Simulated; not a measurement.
**Run report: H2O, geometry relaxation**

H2O, computed with RKS PBE0-D4/def2-TZVP.

Figures and captions count atoms from 1; the log counts them from 0 in places.

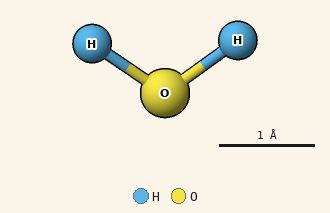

Fig. 1: The starting structure (ball-and-stick view, seen at a tilt). Bond lengths as drawn: H–O 0.96 Å.

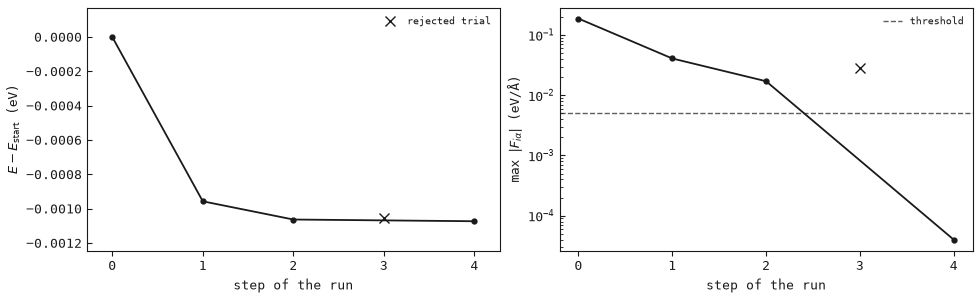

Fig. 2: Progress of the relaxation, step by step (the first geometry is step 0 here and step 1 in the log). Over 4 geometry steps the energy falls by 0.001 eV. The largest force component goes from 0.19 to under 0.0001 eV/Å. The line search rejected the trial step at point 3 (counted from 0) and went back. The largest moves after the best rigid fit, 0.007 Å, are those of H1 and H3. Largest moves by element: H 0.007 Å, O 0.002 Å. (Atoms are counted from 1 in the order of the input.)

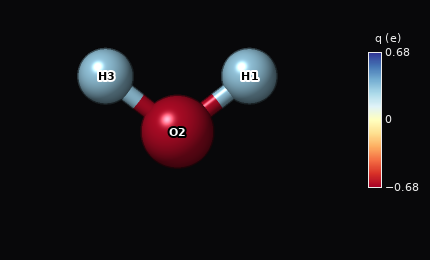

Fig. 3: Mulliken charges, as the colour of each atom (ball-and-stick view, seen on its broad side; atoms are numbered from 1 in the order of the input; Mulliken charges depend strongly on the basis). By element: H +0.32 and O −0.65 e.

These pictures come from the run below.

Input:
```yaml
crystal:
  periodic: [false, false, false]
  atoms:
    - {symbol: H, position_ang: [1.751922, -0.774849, -0.535234]}
    - {symbol: O, position_ang: [1.376699, -0.728103, 0.350177]}
    - {symbol: H, position_ang: [1.825362, 0.002890, 0.787516]}
basis:
  gaussian: {orbitals: def2-TZVP}
hamiltonian: {xc: pbe0, dispersion: d4}
relax: {f_tol: 0.005, max_steps: 200}
```

Run as:
```bash
dft run in.yaml --threads 8 --pin off --events-out ev --progress --plain --max-ram 19148MiB
```

Log:
```
Functional definition: PBE0
  name "PBE0"
  cite "Adamo & Barone, J. Chem. Phys. 110, 6158 (1999) doi:10.1063/1.478522"
  cite "Perdew, Burke & Ernzerhof, Phys. Rev. Lett. 77, 3865 (1996) doi:10.1103/PhysRevLett.77.3865"
  parent pbe
  parameter a = 0.25
  parameter kappa = 0.804
  parameter beta = 0.06672455060314922
  exchange = (1 - a)*pbe_x(kappa = kappa, mu = beta*pi^2/3) + a*exact_x
  correlation = pbe_c(beta = beta)
239 factors; their error is unknown
mean field evaluation 1: about -2074.4221 eV, gradient 5.0e1 eV
mean field evaluation 2: about -2069.5844 eV, gradient 7.3e1 eV
mean field evaluation 4: about -2078.3283 eV, gradient 1.7e-1 eV
mean field evaluation 8: about -2078.3319 eV, gradient 2.6e-1 eV
mean field -2078.33199912 eV, -76.3772922237 hartree, gradient 1.2e-5 eV, S^2 0.000000; 0 other end points of the search recorded, 0 dependent functions left out
the calculation of the forces begins
reference -2078.33201317 eV, -76.3772927399 hartree; 5, 5 occupied and 38, 38 virtual orbitals, 239 factors
relax step   1: F+E_penalty+E_count = -2078.33626005 eV  Δ(F+E_penalty+E_count) = +0.000e0 eV  max|allowed force component| = 1.880e-1 eV/Å  Δτ_max = 0.0000 Å  (23 SCF iters, accepted)
these checks for a lower state are left out or cut short: starts, cluster_reference, orbital_swaps, neighbouring_geometries, increment
239 factors; their error is unknown
mean field evaluation 16: about -2078.3291 eV, gradient 4.0e-1 eV
mean field -2078.33296171 eV, -76.3773275982 hartree, gradient 1.2e-5 eV, S^2 0.000000; 0 other end points of the search recorded, 0 dependent functions left out
the calculation of the forces begins
reference -2078.33297571 eV, -76.3773281126 hartree; 5, 5 occupied and 38, 38 virtual orbitals, 239 factors
relax step   2: F+E_penalty+E_count = -2078.33721655 eV  Δ(F+E_penalty+E_count) = -9.565e-4 eV  max|allowed force component| = 4.085e-2 eV/Å  Δτ_max = 0.0042 Å  (26 SCF iters, accepted)
these checks for a lower state are left out or cut short: starts, cluster_reference, orbital_swaps, neighbouring_geometries, increment
239 factors; their error is unknown
mean field -2078.33306841 eV, -76.3773315192 hartree, gradient 1.2e-5 eV, S^2 0.000000; 0 other end points of the search recorded, 0 dependent functions left out
the calculation of the forces begins
reference -2078.33308240 eV, -76.3773320335 hartree; 5, 5 occupied and 38, 38 virtual orbitals, 239 factors
relax step   3: F+E_penalty+E_count = -2078.33732284 eV  Δ(F+E_penalty+E_count) = -1.063e-4 eV  max|allowed force component| = 1.711e-2 eV/Å  Δτ_max = 0.0020 Å  (27 SCF iters, accepted)
these checks for a lower state are left out or cut short: starts, cluster_reference, orbital_swaps, neighbouring_geometries, increment
239 factors; their error is unknown
mean field evaluation 32: about -2078.3294 eV, gradient 2.8e-1 eV
mean field -2078.33305681 eV, -76.3773310931 hartree, gradient 1.2e-5 eV, S^2 0.000000; 0 other end points of the search recorded, 0 dependent functions left out
the calculation of the forces begins
reference -2078.33307083 eV, -76.3773316084 hartree; 5, 5 occupied and 38, 38 virtual orbitals, 239 factors
relax step   4: F+E_penalty+E_count = -2078.33731480 eV  Δ(F+E_penalty+E_count) = +8.046e-6 eV  max|allowed force component| = 2.814e-2 eV/Å  Δτ_max = 0.0012 Å  (27 SCF iters, rejected (line search))
these checks for a lower state are left out or cut short: starts, cluster_reference, orbital_swaps, neighbouring_geometries, increment
239 factors; their error is unknown
mean field -2078.33307681 eV, -76.3773318281 hartree, gradient 1.2e-5 eV, S^2 0.000000; 0 other end points of the search recorded, 0 dependent functions left out
the calculation of the forces begins
reference -2078.33309082 eV, -76.3773323428 hartree; 5, 5 occupied and 38, 38 virtual orbitals, 239 factors
relax step   5: F+E_penalty+E_count = -2078.33733263 eV  Δ(F+E_penalty+E_count) = -9.788e-6 eV  max|allowed force component| = 4.019e-5 eV/Å  Δτ_max = 0.0006 Å  (27 SCF iters, accepted)
239 factors; their error is unknown
mean field evaluation 64: about -2078.3331 eV, gradient 1.6e-3 eV
mean field -2078.33307681 eV, -76.3773318281 hartree, gradient 1.2e-5 eV, S^2 0.000000; 1 other end points of the search recorded, 0 dependent functions left out
the calculation of the forces begins
reference -2078.33309082 eV, -76.3773323428 hartree; 5, 5 occupied and 38, 38 virtual orbitals, 239 factors
Total energy: -2078.33734664 eV, -76.3774887413 hartree
Atom 0 at     1.753021    -0.770884    -0.530029 Å, force     0.000019     0.000032     0.000022 eV/Å
Atom 1 at     1.375124    -0.729412     0.351031 Å, force    -0.000034    -0.000028     0.000018 eV/Å
Atom 2 at     1.825837     0.000234     0.781457 Å, force     0.000015    -0.000004    -0.000040 eV/Å
Dipole moment:     0.305532     0.253750    -0.166162 e Å
```

Trajectory as extended XYZ (Å, eV, eV/Å), 5 frames, from step=1 to step=5:
```
3
Properties=species:S:1:pos:R:3:forces:R:3 step=1 energy=-2078.33626
H     1.7519   -0.7748   -0.5352   -0.0311   0.0641   0.1880
O     1.3767   -0.7281    0.3502    0.0805   0.0667  -0.0441
H     1.8254    0.0029    0.7875   -0.0494  -0.1308  -0.1439
3
Properties=species:S:1:pos:R:3:forces:R:3 step=2 energy=-2078.33722
H     1.7524   -0.7725   -0.5317    0.0057   0.0259   0.0370
O     1.3762   -0.7285    0.3504   -0.0071  -0.0060   0.0038
H     1.8254    0.0009    0.7837    0.0014  -0.0199  -0.0408
3
Properties=species:S:1:pos:R:3:forces:R:3 step=3 energy=-2078.33732
H     1.7528   -0.7713   -0.5302    0.0084   0.0058  -0.0069
O     1.3755   -0.7291    0.3508   -0.0171  -0.0142   0.0093
H     1.8256    0.0003    0.7819    0.0087   0.0084  -0.0024
3
Properties=species:S:1:pos:R:3:forces:R:3 step=4 energy=-2078.33732 accepted=F
H     1.7532   -0.7707   -0.5301   -0.0133  -0.0031   0.0222
O     1.3747   -0.7298    0.3513    0.0281   0.0234  -0.0153
H     1.8261    0.0004    0.7813   -0.0149  -0.0202  -0.0069
3
Properties=species:S:1:pos:R:3:forces:R:3 step=5 energy=-2078.33733
H     1.7530   -0.7709   -0.5300    0.0000   0.0000   0.0000
O     1.3751   -0.7294    0.3510    0.0000   0.0000   0.0000
H     1.8258    0.0002    0.7815    0.0000   0.0000   0.0000
```

Results in brief:

- outcome: converged
- total energy: −2078.3373 eV
- mean-field energy: −2078.3331 eV
- dispersion energy: −0.0043 eV
- SCF solution under orbital rotations: stable
- largest force (length of the vector) at the end: under 0.001 eV/Å
- dipole moment: 2.07 D
- hardware: 8 threads of Arm Neoverse V1, 23 GiB of memory available, shared host
- wall time: 0.6 s (CPU time 2.5 s)
- peak memory: 0.46 GiB
